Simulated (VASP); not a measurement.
# RbCl: electron bands by LDA, PBE and r²SCAN

RbCl in the cubic space group Fm3̄m; a = 6.579 Å. The same cell and path were run with LDA, PBE and r²SCAN in VASP. Each set has its zero at its own valence-band top.

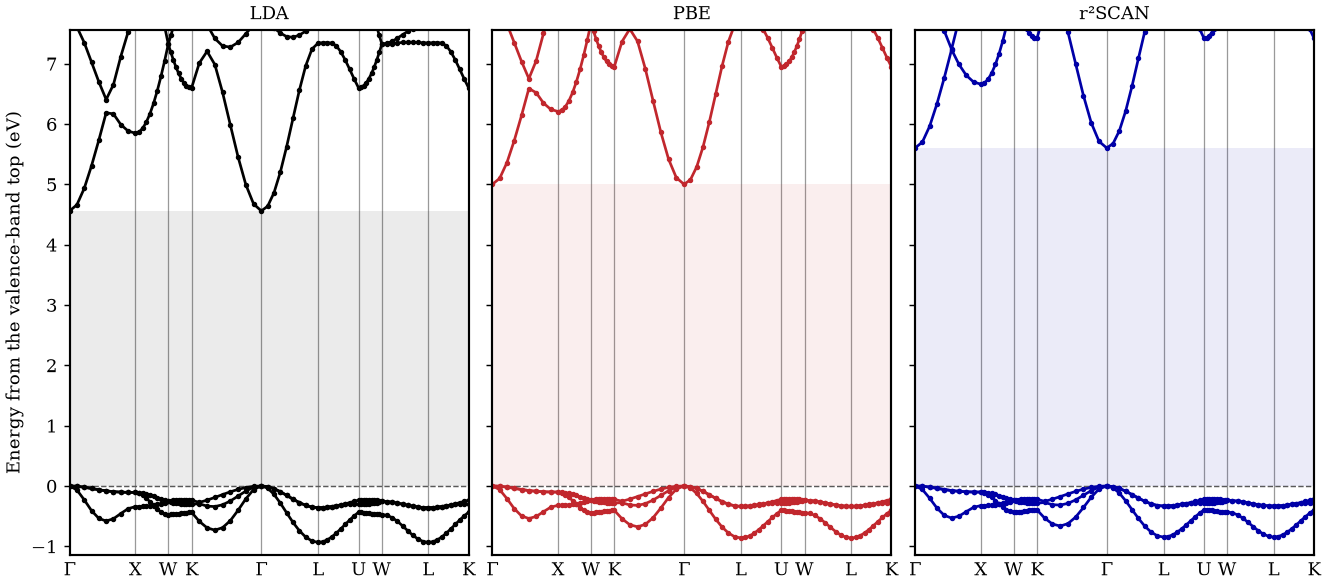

```
functional  gap on the path (eV)  smallest vertical gap (eV)  valence top  conduction bottom
       LDA                  4.56                        4.56            Γ                  Γ
       PBE                  5.00                        5.00            Γ                  Γ
    r²SCAN                  5.60                        5.60            Γ                  Γ
```

r²SCAN gives the widest gap on this path, 5.60 eV, and LDA the narrowest, 4.56 eV: 1.04 eV apart. Both band edges stay at the same points.

Unless a measurement is named, the values are calculated.

Wall times of the underlying runs (VASP, SCF and bands, RbCl, 2 atoms, k-mesh 6×6×6, cutoff 350 eV), all on 4 MPI ranks of Intel Xeon 6975P-C (Granite Rapids), shared host:

| level | wall time |
| --- | --- |
| LDA | 5.8 s |
| PBE | 6.4 s |
| r2SCAN | 20 s |
